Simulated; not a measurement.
**Energy of Ta$_{2}$O$_{5}$ along a strain of the cell**

System: Ta$_{2}$O$_{5}$ (I4/mmm, 7 atoms in the cell).
Method: DFT LDA, scalar-relativistic, plane waves, PAW, PAW set soft_1, no spin polarisation.

The 6 runs differ only in the geometry, by a strain of the cell at fixed fractional positions. Against run 3, the strain is εzz = η. The structure derives from a Materials Project entry.

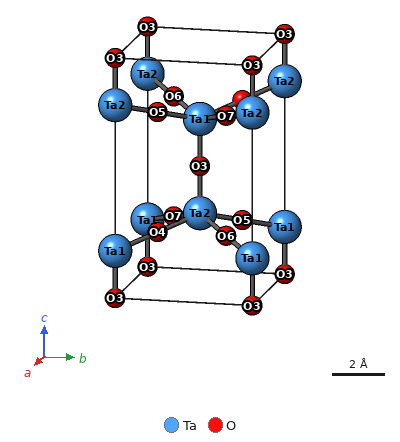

Figure 1. The structure of run 3 (ball-and-stick view of the cell 2 times as large as that of the calculation, set on its symmetry axes, seen slightly off an axis; atoms are numbered from 1 in the order of the input).

### Input of run 3
```yaml
crystal:
  lattice:
    - [-2.7239, 2.7239, 4.7679369388]
    - [2.7239, -2.7239, 4.7679369388]
    - [2.7239, 2.7239, -4.7679369388]
  atoms:
    - { symbol: Ta, position: [0.1963721092, 0.1963721092, 0.0] }
    - { symbol: Ta, position: [0.8036278908, 0.8036278908, 0.0] }
    - { symbol: O, position: [0.0, 0.0, 0.0] }
    - { symbol: O, position: [0.5, 0.0, 0.0] }
    - { symbol: O, position: [0.0, 0.5, 0.0] }
    - { symbol: O, position: [0.0, 0.0, 0.5] }
    - { symbol: O, position: [0.5, 0.5, 0.5] }
basis:
  ecutwfc: 520.0
kpoints:
  mp_grid: { grid: [8, 8, 8] }
hamiltonian:
  xc: lda
  pseudopotentials: { kind: paw, paw: { folder: soft_1 } }
scf:
  occupations: { method: gaussian, width: 0.05 }
output:
  forces: true
  stress: true
  eigenvalues: true
```

Command:
```bash
dft run input.yaml --threads 2 --pin off --max-ram 4096MiB --backend cpu --events-out ev --progress --plain --runs-dir out
```

Lattice vectors (Å) and fractional positions of run 3:
```
  -2.723900    2.723900    4.767937
   2.723900   -2.723900    4.767937
   2.723900    2.723900   -4.767937
Ta  0.196372  0.196372  0.000000
Ta  0.803628  0.803628 -0.000000
O   0.000000  0.000000  0.000000
O   0.500000  0.000000 -0.000000
O   0.000000  0.500000  0.000000
O  -0.000000 -0.000000  0.500000
O   0.500000  0.500000  0.500000
```

Run 2 differs from it as follows:
```diff
-    - [-2.7239, 2.7239, 4.7679369388]
-    - [2.7239, -2.7239, 4.7679369388]
-    - [2.7239, 2.7239, -4.7679369388]
+    - [-2.7239, 2.7239, 4.68845]
+    - [2.7239, -2.7239, 4.68845]
+    - [2.7239, 2.7239, -4.68845]
```

### Results, with one run withheld

| run | strain parameter η (%) | free energy per atom, from the lowest run given (meV) | pressure (GPa) | gap on the mesh (eV) |
| --- | --- | --- | --- | --- |
| 1 | −3.3335 | 2.89 | −10.14 | 1.44 |
| 2 | −1.6671 | ? | ? | ? |
| 3 | 0.0000 | 0.00 | −13.94 | 1.42 |
| 4 | 1.6666 | 12.99 | −15.48 | 1.40 |
| 5 | 3.3330 | 33.83 | −16.80 | 1.39 |
| 6 | 5.0003 | 61.41 | −17.95 | 1.37 |

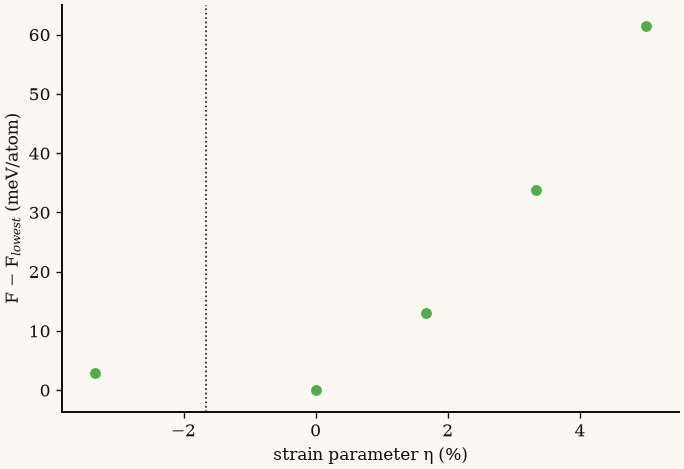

Figure 2. Free energy per atom of the runs given; the dotted line marks run 2.

Estimate the energy of run 2 from the others.

A cubic polynomial in the coordinate, fitted to the 5 runs given, misses them by at most 0.02 meV per atom. With x = η − 1.3333, it reads F = 9.7031 + 9.3117 x + 1.4714 x² − 0.045214 x³ (meV per atom). At run 2 it gives −3.77 meV per atom, and the run itself gives −3.85. The fit has its minimum at η = −1.4690 %. The gap on the mesh goes, without turning, from 1.44 eV in run 1 to 1.37 eV in run 6; run 2 has 1.43 eV. These are gaps of this functional on this mesh, which can miss the band edges; they aren't the measured gap.

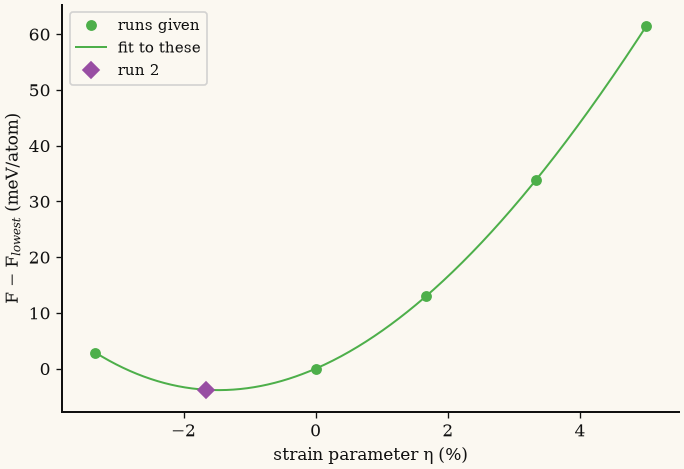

Figure 3. The fit and the withheld run.

### Output, shortened to warnings, some set-up lines, iterations and results (run 2)
```
Warning: [file] the record states the generating functional pbe (its physics header spells it `PBE`), which answers neither for hamiltonian.xc's functional nor for the lda family's — results may be inconsistent (PPs are generated against a specific XC)
Warning: [file] the record states the generating functional pbe (its physics header spells it `PBE`), which answers neither for hamiltonian.xc's functional nor for the lda family's — results may be inconsistent (PPs are generated against a specific XC)
Basis set: ecut = 520 eV, 3801 PW (Γ)
Symmetry: 16 space group operations
k-points: 59 of 512
Initial density: superposition of atomic densities (chi_scale 0.1, normalization cell, long waves kept (reshape's long-wave potential 0.00 eV rms))
[...]
SCF iter   1: F=—  HF=-22149.514616 eV  |F-HF|=—  |Δ(HF+E_count)|=         —  Δρ=5.10e-2  dr2=3.77e0  ethr=3.10e-3  ⟨swp⟩=5.3  Hψ=7899  notcnv=0
SCF iter   2: F=—  HF=-22148.799000 eV  |F-HF|=—  |Δ(HF+E_count)|=   7.16e-1  Δρ=3.03e-2  dr2=9.91e-1  ethr=3.10e-3  ⟨swp⟩=2.1  Hψ=3879  notcnv=0  defer=128
SCF iter   3: F=—  HF=-22148.588972 eV  |F-HF|=—  |Δ(HF+E_count)|=   2.10e-1  Δρ=1.38e-2  dr2=4.06e-1  ethr=1.77e-3  ⟨swp⟩=2.0  Hψ=3104  notcnv=0  defer=69
SCF iter   4: F=—  HF=-22148.478144 eV  |F-HF|=—  |Δ(HF+E_count)|=   1.11e-1  Δρ=3.76e-3  dr2=2.81e-2  ethr=7.26e-4  ⟨swp⟩=2.6  Hψ=3593  notcnv=0  defer=94
SCF iter   5: F=—  HF=-22148.484410 eV  |F-HF|=—  |Δ(HF+E_count)|=   6.27e-3  Δρ=4.54e-3  dr2=2.65e-2  ethr=5.02e-5  ⟨swp⟩=2.0  Hψ=3452  notcnv=0  defer=97
SCF iter   6: F=—  HF=-22148.481116 eV  |F-HF|=—  |Δ(HF+E_count)|=   3.29e-3  Δρ=6.91e-4  dr2=1.19e-3  ethr=4.74e-5  ⟨swp⟩=2.0  Hψ=3547  notcnv=0  defer=40
SCF iter   7: F=—  HF=-22148.482506 eV  |F-HF|=—  |Δ(HF+E_count)|=   1.39e-3  Δρ=1.40e-4  dr2=3.50e-5  ethr=2.12e-6  ⟨swp⟩=2.0  Hψ=2523  notcnv=0  defer=40
SCF iter   8: F=—  HF=-22148.482705 eV  |F-HF|=—  |Δ(HF+E_count)|=   1.98e-4  Δρ=2.79e-5  dr2=1.69e-6  ethr=6.26e-8  ⟨swp⟩=2.0  Hψ=2639  notcnv=0  defer=40
SCF iter   9: F=—  HF=-22148.482709 eV  |F-HF|=—  |Δ(HF+E_count)|=   4.04e-6  Δρ=7.12e-6  dr2=1.38e-7  ethr=3.02e-9  ⟨swp⟩=2.0  Hψ=2588  notcnv=0  defer=40
SCF iter  10: F=-22148.482709 eV  HF=-22148.482709 eV  |F-HF|=3.62e-8  |Δ(HF+E_count)|=   2.89e-7  Δρ=2.32e-6  dr2=1.36e-8  ethr=1.79e-10  ⟨swp⟩=9.1  Hψ=8004  notcnv=0
SCF 1 converged in 10 iterations: F = -22148.482709 eV  dr2 = 1.36e-8
SCF converged after 10 iterations
Free energy (F): -22148.482709 eV
Harris-Foulkes:  -22148.482709 eV  (|F-HF|=3.62e-8)
Internal energy: -22148.482709 eV  (E = F + TS)
E sigma→0 (E₀):  -22148.482709 eV
Fermi energy:    4.139841 eV
--- Per-component energies (eV) ---
  E_band       = -782.943545
  E_kinetic    = 1595.533615
  E_local      = -5681.279492  (includes V_loc(G=0)·N_el)
  E_nonlocal   = 263.942377
  E_hartree    = 2190.191221
  E_xc         = -976.852025
  E_vxc        = -905.003880  (∫ρ·V_xc dr)
  E_paw        = -16873.840852  (= ΣΔE_a)
  E_vpaw       = -436.520648  (= ΣTr[D̂ρ^β])
  E_aug_tail   = 0.001156  (compensation charges beyond the density's cutoff)
  E_ewald      = -2667.181310
  E_core_change = 1.002601  (= ΣΔE_core)
  E_smearing   = -0.000000  (= −TS)
  E_closure    = -0.000000  (closes the sum)
  Σ components = -22148.482709   (vs F -22148.482709, Δ=0.00e0)
--- Forces (eV/Å), atoms counted from 1 ---
  atom   1  Ta     0.00000000     0.00000000     2.97571585
  atom   2  Ta    -0.00000000     0.00000000    -2.97571585
  atom   3  O      0.00000000     0.00000000     0.00000000
  atom   4  O     -0.00000000     0.00000000     0.00000000
  atom   5  O     -0.00000000     0.00000000    -0.00000000
  atom   6  O     -0.00000000    -0.00000000     0.00000000
  atom   7  O     -0.00000000    -0.00000000     0.00000000
  max |Σ_I F_I| component: 1.78e-15 eV/Å
--- Stress (GPa, compression-positive) ---
      -18.539472       0.000000      -0.000000
        0.000000     -18.539472      -0.000000
        0.000000      -0.000000       0.564845
  P = ⅓ Tr σ = -12.1714 GPa (-121.714 kbar)
```

Warnings of the run: the PAW datasets were made with another functional. Spin–orbit coupling is left out, which matters for Ta.

Time and hardware: 6 timed runs behind this (LDA single point; inputs of 7 atoms) took 20 to 21 s of wall time each (median 20 s), on 2 threads of Arm Neoverse N1. The hosts were shared, so the times are rough. The program was a development build.
